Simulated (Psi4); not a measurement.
**C4H5N (pyrrole): HF/STO-3G**

What is the vertical ionisation energy of C4H5N (pyrrole) at HF/STO-3G? 

The results are computed with Psi4 1.11.

1 further run of the same task is left out (set aside as unsound or not needed).

**What is known from experiment.**

Electron energy loss spectroscopy of the gas, at a resolution of 18 meV, places the N-H stretch $\nu_1$, the stiffest mode, at 437 meV and the N-H out-of-plane bend $\nu_{16}$, the softest, at 59 meV [2]. The C-H out-of-plane bends $\nu_{11}$, $\nu_{13}$ and $\nu_{14}$ form a group centred near 89 meV [2], a value for the unresolved group and not for a separately resolved mode. The stretch is an anharmonic fundamental, and a harmonic calculation should come out higher by roughly 20 meV.

Excitation curves of the vibrations in the same experiment show temporary anion resonances centred at about 2.45 eV, assigned to $\pi_1^*(b_1)$, and 3.5 eV, assigned to $\pi_2^*(a_2)$ [2]. These are electron attachment energies above the vacuum level; they lie in the continuum and are not to be equated with virtual orbital energies.

The positron binding energy is $165 \pm 10$ meV, from energy-resolved annihilation in the gas, where binding shifts the C-H stretch resonance down to a peak near 0.2 eV [1]. Significant annihilation also occurs over a broad range without fundamental modes, which makes the fit less certain [1].

Sources

[1] "Positron annihilation and binding in aromatic and other ring molecules" (2023, arXiv:2312.02779)
[2] "Coupling of distant parts of pyrrole molecule through virtual and resonant states" (2022, arXiv:2208.13539)

The runs below aren't set against these values.

## Step 1: Starting point

The species is C4H5N (10 atoms), meant as a singlet with charge 0. As SMILES, `c1cc[nH]c1`. The coordinates come from a PBE0-D4/def2-TZVP relaxation.

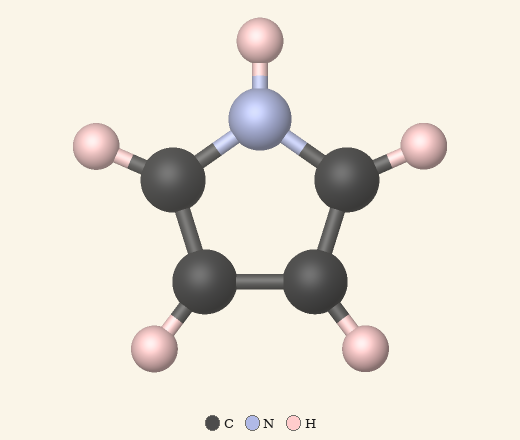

The structure, seen from a chosen angle (carbon dark grey, nitrogen light blue, hydrogen pink).

## Step 2: Energy and forces at HF/STO-3G

File c4h5n.xyz:

```xyz
10
C4H5N
C      0.384600     0.594100    -0.956400
C      0.750200    -0.724400    -0.589800
C      0.090300    -1.022300     0.574600
N     -0.655400     0.066100     0.918400
C     -0.486100     1.056300    -0.003400
H      0.721300     1.143400    -1.821400
H      1.421500    -1.381800    -1.119400
H      0.092400    -1.914300     1.179700
H     -1.241900     0.129000     1.729700
H     -0.993800     2.002600     0.090700
```

File calc.py:

```python
import psi4

psi4.set_memory(1600000000)
psi4.set_num_threads(1)
psi4.core.set_output_file('psi4.out', False)

with open('c4h5n.xyz') as f:
    atoms = ''.join(f.readlines()[2:])
mol = psi4.geometry('0 1\n' + atoms + 'symmetry c1\nno_reorient\nno_com')

psi4.set_options(dict(basis='STO-3G', puream=True, e_convergence=1e-09, d_convergence=1e-08, scf_type='pk'))

E, wfn = psi4.gradient('scf', return_wfn=True)
print('gradient / Eh bohr^-1')
print(E.np.round(6))
print(f'energy = {wfn.energy():.10f} Eh')
```

Command:

```bash
$ python calc.py
```

psi4.out:

```text
[...]
  Running in c1 symmetry.
[...]
  Nuclear repulsion =  161.734864063550646
[...]
  Multiplicity = 1
[...]
  Nalpha       = 18
  Nbeta        = 18
[...]
    Number of basis functions: 30
[...]
   @RHF iter   1:  -206.20689993701342   -3.09522e+00   5.06119e-03 ADIIS/DIIS
[...]
   @RHF iter  11:  -206.22470099877387    1.70530e-13   9.63881e-10 DIIS
[...]
    Orbital Energies [Eh]
    ---------------------
    Doubly Occupied:
       1A    -15.411020     2A    -11.038382     3A    -11.038158
       4A    -10.986176     5A    -10.986015     6A     -1.231967
       7A     -0.979431     8A     -0.916078     9A     -0.735613
      10A     -0.707726    11A     -0.684776    12A     -0.530829
      13A     -0.523498    14A     -0.522445    15A     -0.484461
      16A     -0.461985    17A     -0.281986    18A     -0.236169
[...]
  @RHF Final Energy:  -206.22470099877387
   => Energetics <=
    Nuclear Repulsion Energy =            161.7348640635506456
    One-Electron Energy =                -600.4056998787829116
    Two-Electron Energy =                 232.4461348164584251
    Total Energy =                       -206.2247009987738693
[...]
 Multipole Moments:
 ------------------------------------------------------------------------------------
     Multipole            Electronic (a.u.)      Nuclear  (a.u.)        Total (a.u.)
 ------------------------------------------------------------------------------------
 L = 1.  Multiply by 2.5417464519 to convert [e a0] to [Debye]
 Dipole X            :         -0.1493948           -0.2915847           -0.4409795
 Dipole Y            :          0.3047140           -0.2573807            0.0473333
 Dipole Z            :         -0.5958818            1.2058342            0.6099525
 Magnitude           :                                                    0.7541521
[...]
  -Total Gradient:
     Atom            X                  Y                   Z
    ------   -----------------  -----------------  -----------------
       1        0.013123467275    -0.012585658366    -0.010528460742
       2        0.006744200853     0.010434153595    -0.016948038499
       3       -0.023854038940     0.015863884123     0.023959107371
       4        0.005578957707    -0.000585228168    -0.007742476224
       5       -0.016165447394    -0.011671236916     0.031512853367
       6        0.000171829481     0.001021913633    -0.000946393830
       7        0.000757688236    -0.001100984594    -0.000362040308
       8        0.000280727016     0.000878640316    -0.001013941699
       9        0.012624297505    -0.001362671659    -0.017460909830
      10        0.000738318261    -0.000892811964    -0.000469699605
[...]
```

The script printed:

```text
gradient / Eh bohr^-1
[[ 0.013123 -0.012586 -0.010528]
 [ 0.006744  0.010434 -0.016948]
 [-0.023854  0.015864  0.023959]
 [ 0.005579 -0.000585 -0.007742]
 [-0.016165 -0.011671  0.031513]
 [ 0.000172  0.001022 -0.000946]
 [ 0.000758 -0.001101 -0.000362]
 [ 0.000281  0.000879 -0.001014]
 [ 0.012624 -0.001363 -0.017461]
 [ 0.000738 -0.000893 -0.00047 ]]
energy = -206.2247009988 Eh
```

Run time: 1.5 s. Hardware: 1 thread of Intel Xeon 6975P-C (Granite Rapids), shared host; peak memory 0.18 GiB.

## Step 3: The doublet cation: a single-point energy at UHF/STO-3G

c4h5n.xyz is that of step 2.

File run.py:

```python
import psi4

psi4.set_memory('1600 MB')
psi4.set_num_threads(1)
psi4.core.set_output_file('run.log', False)

with open('c4h5n.xyz') as f:
    atoms = ''.join(f.readlines()[2:])
m = psi4.geometry('1 2\n' + atoms + 'symmetry c1')

psi4.set_options({
    'basis': 'STO-3G',
    'reference': 'uhf',
    'puream': True,
    'e_convergence': 1e-09,
    'd_convergence': 1e-08,
    'scf_type': 'pk',
    'maxiter': 200,
})

E, wfn = psi4.energy("hf", molecule=m, return_wfn=True)
print('E =', round(E, 9))
for k, v in sorted(psi4.core.scalar_variables().items()):
    print(f'{k:45s} {v:18.10f}')
```

Command:

```bash
$ python run.py
```

run.log:

```text
[...]
  Running in c1 symmetry.
[...]
  Nuclear repulsion =  161.734864063550646
[...]
  Multiplicity = 2
[...]
  Nalpha       = 18
  Nbeta        = 17
[...]
    Number of basis functions: 30
[...]
   @UHF iter   1:  -205.96826246323641   -2.85658e+00   8.75698e-03 DIIS/ADIIS
[...]
   @UHF iter  18:  -206.02813657563971    1.08002e-12   7.60353e-09 DIIS
[...]
   @S^2 Observed:                8.146914443E-01
[...]
    Orbital Energies [Eh]
    ---------------------
    Alpha Occupied:
       1A    -15.704589     2A    -11.403879     3A    -11.403641
       4A    -11.307535     5A    -11.307329     6A     -1.538918
       7A     -1.272796     8A     -1.244571     9A     -1.012652
      10A     -0.998076    11A     -0.979926    12A     -0.830909
      13A     -0.816753    14A     -0.813745    15A     -0.770561
      16A     -0.752639    17A     -0.600761    18A     -0.546874
    Alpha Virtual:
      19A     -0.009017    20A      0.102170    21A      0.313288
      22A      0.356679    23A      0.382326    24A      0.418723
      25A      0.433638    26A      0.503889    27A      0.508219
[...]
  @UHF Final Energy:  -206.02813657563971
   => Energetics <=
    Nuclear Repulsion Energy =            161.7348640635506456
    One-Electron Energy =                -589.7228538613464934
    Two-Electron Energy =                 221.9598532221561697
    Total Energy =                       -206.0281365756397065
  UHF NO Occupations:
  HONO-2 :   16  A 1.9989139
  HONO-1 :   17  A 1.9707429
[...]
 Multipole Moments:
 ------------------------------------------------------------------------------------
     Multipole            Electronic (a.u.)      Nuclear  (a.u.)        Total (a.u.)
 ------------------------------------------------------------------------------------
 L = 1.  Multiply by 2.5417464519 to convert [e a0] to [Debye]
 Dipole X            :         -0.4180546            0.0231038           -0.3949508
 Dipole Y            :          0.0449324           -0.0024162            0.0425163
 Dipole Z            :          0.5785589           -0.0323338            0.5462251
 Magnitude           :                                                    0.6753930
[...]
```

The script printed:

```text
E = -206.028136576
CURRENT ENERGY                                   -206.0281365756
CURRENT REFERENCE ENERGY                         -206.0281365756
DD SOLVATION ENERGY                                 0.0000000000
HF KINETIC ENERGY                                 203.4743055654
HF POTENTIAL ENERGY                              -409.5024421411
HF TOTAL ENERGY                                  -206.0281365756
HF VIRIAL RATIO                                     2.0125511229
NUCLEAR REPULSION ENERGY                          161.7348640636
ONE-ELECTRON ENERGY                              -589.7228538613
PCM POLARIZATION ENERGY                             0.0000000000
PE ENERGY                                           0.0000000000
SCF ITERATION ENERGY                             -206.0281365756
SCF ITERATIONS                                     18.0000000000
SCF TOTAL ENERGY                                 -206.0281365756
TWO-ELECTRON ENERGY                               221.9598532222
```

Run time: 1.4 s. Hardware: 1 thread of Intel Xeon 6975P-C (Granite Rapids), shared host; peak memory 0.18 GiB.

## Step 4: Outcome

At HF/STO-3G:

| quantity | value |
| --- | --- |
| singlet C4H5N: total energy | -206.22470 Eh |
| singlet C4H5N: dipole moment | 1.92 D |
| singlet C4H5N: HOMO energy | -6.43 eV |
| singlet C4H5N: LUMO energy | 8.90 eV |
| singlet C4H5N: HOMO–LUMO gap | 15.32 eV |
| singlet C4H5N: largest force on an atom | 1.920 eV/Å |
| doublet cation: total energy | -206.02814 Eh |
| doublet cation: HOMO energy (highest over α and β) | -14.88 eV |
| doublet cation: LUMO energy (lowest over α and β) | -4.38 eV |
| doublet cation: ⟨S²⟩ | 0.815 |
| vertical ionisation energy (to the doublet cation) | 5.349 eV |

What this shows: The vertical ionisation energy comes to 5.35 eV (123 kcal/mol). The largest force (singlet C4H5N) is 1.92 eV/Å: the shape isn't a stationary point for this species at this level. −ε(HOMO) before ionisation, 6.43 eV, is 1.08 eV above this ionisation energy. In a minimal basis such a difference can be off by several eV, whatever the method.
